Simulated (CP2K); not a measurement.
System: Ag4Pt3 (slab).

The calculation's input:

```
&GLOBAL
  PROJECT ag4pt3_workfunction
  RUN_TYPE ENERGY_FORCE
  PRINT_LEVEL LOW
&END GLOBAL
&FORCE_EVAL
  METHOD QS
  &DFT
    BASIS_SET_FILE_NAME BASIS_MOLOPT_UZH
    POTENTIAL_FILE_NAME POTENTIAL_UZH
    &MGRID
      CUTOFF 450
      REL_CUTOFF 60
      NGRIDS 4
    &END MGRID
    &QS
      METHOD GPW
      EPS_DEFAULT 1.0E-10
    &END QS
    &KPOINTS
      SCHEME MONKHORST-PACK 11 11 1
      GAMMA_CENTERED T
      SYMMETRY T
      SYMMETRY_BACKEND SPGLIB
    &END KPOINTS
    &SCF
      SCF_GUESS ATOMIC
      EPS_SCF 1.0E-6
      MAX_SCF 100
      ADDED_MOS 41
      CHOLESKY OFF
      EPS_EIGVAL 1.0E-7
      &DIAGONALIZATION ON
        ALGORITHM STANDARD
      &END DIAGONALIZATION
      &MIXING ON
        METHOD BROYDEN_MIXING
        ALPHA 0.2
        BETA 1.5
        NBUFFER 8
      &END MIXING
      &SMEAR ON
        METHOD FERMI_DIRAC
        ELECTRONIC_TEMPERATURE [K] 580.226
      &END SMEAR
    &END SCF
    &XC
      &XC_FUNCTIONAL
        &GGA_X_PBE
        &END GGA_X_PBE
        &GGA_C_PBE
        &END GGA_C_PBE
      &END XC_FUNCTIONAL
    &END XC
    &PRINT
      &KPOINTS ON
      &END KPOINTS
      &MULLIKEN ON
      &END MULLIKEN
      &MO ON
        ENERGIES T
        OCCUPATION_NUMBERS T
        &EACH
          QS_SCF 0
        &END EACH
        ADD_LAST NUMERIC
      &END MO
      &LOWDIN ON
      &END LOWDIN
      &HIRSHFELD ON
        SHAPE_FUNCTION DENSITY
      &END HIRSHFELD
      &E_DENSITY_CUBE ON
        STRIDE 1
      &END E_DENSITY_CUBE
      &V_HARTREE_CUBE ON
        STRIDE 1
      &END V_HARTREE_CUBE
      &ELF_CUBE ON
        STRIDE 1
      &END ELF_CUBE
    &END PRINT
  &END DFT
  &SUBSYS
    &CELL
      A 2.7830468050 0.0000000000 0.0000000000
      B -1.3915234025 2.4101892331 0.0000000000
      C 0.0000000000 0.0000000000 29.3853200400
      PERIODIC XYZ
    &END CELL
    &COORD
      SCALED
      Ag  0.0000000000 0.0000000000 0.2552294816
      Pt  0.6666666700 0.3333333400 0.3368196544
      Ag  0.0000000000 0.0000000000 0.4184098272
      Pt  0.6666666700 0.3333333400 0.5000000000
      Ag  0.0000000000 0.0000000000 0.5815901728
      Pt  0.6666666700 0.3333333400 0.6631803456
      Ag  0.0000000000 0.0000000000 0.7447705184
    &END COORD
    &KIND Ag
      BASIS_SET TZVP-MOLOPT-PBE-GTH-q11
      POTENTIAL GTH-PBE-q11
    &END KIND
    &KIND Pt
      BASIS_SET TZVP-MOLOPT-PBE-GTH-q18
      POTENTIAL GTH-PBE-q18
    &END KIND
    &PRINT
      &ATOMIC_COORDINATES ON
      &END ATOMIC_COORDINATES
      &CELL ON
      &END CELL
    &END PRINT
  &END SUBSYS
  &PRINT
    &FORCES ON
    &END FORCES
  &END PRINT
&END FORCE_EVAL
```

Run with:

```sh
OMP_NUM_THREADS=1 mpirun -n 2 cp2k.psmp -i ag4pt3_workfunction.inp -o ag4pt3_workfunction.out
```

All numbers below come from Kohn-Sham DFT of a periodic cell, PBE, GTH-PBE with UZH-TZVP basis in CP2K.

Q: What will maps of the valence pseudo-density and electron localisation function show?

A: Ag–Pt (2.89 Å): ρ is about 0.26 e/Å³ halfway; the ELF is about 0.20 at the midpoint: no shared electron pair shows on this line.

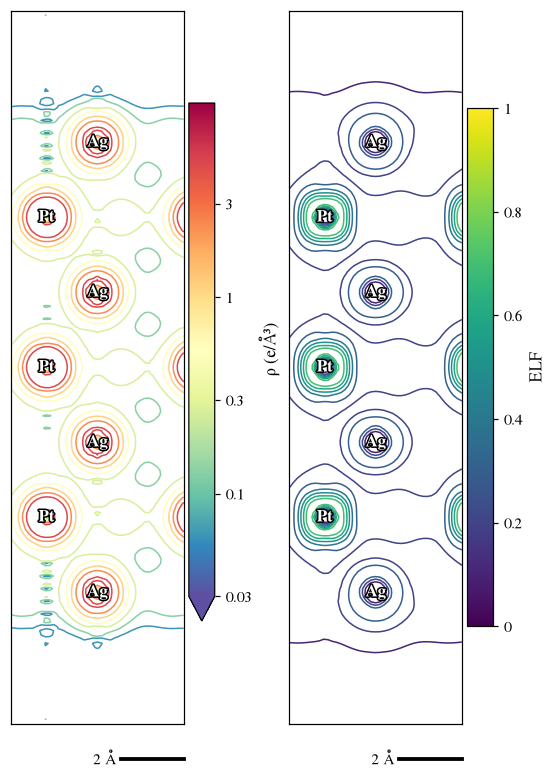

Computed valence pseudo-density and electron localisation function on the (110) plane of the calculation cell, a cut from vacuum to vacuum, in this order. 

Core electrons are replaced by pseudopotentials, and the valence fields are smoothed inside the atomic spheres.

The CP2K run behind this took 3.7 min on 2 MPI ranks of Arm Neoverse V2. The host was shared with other jobs, which can slow a run.
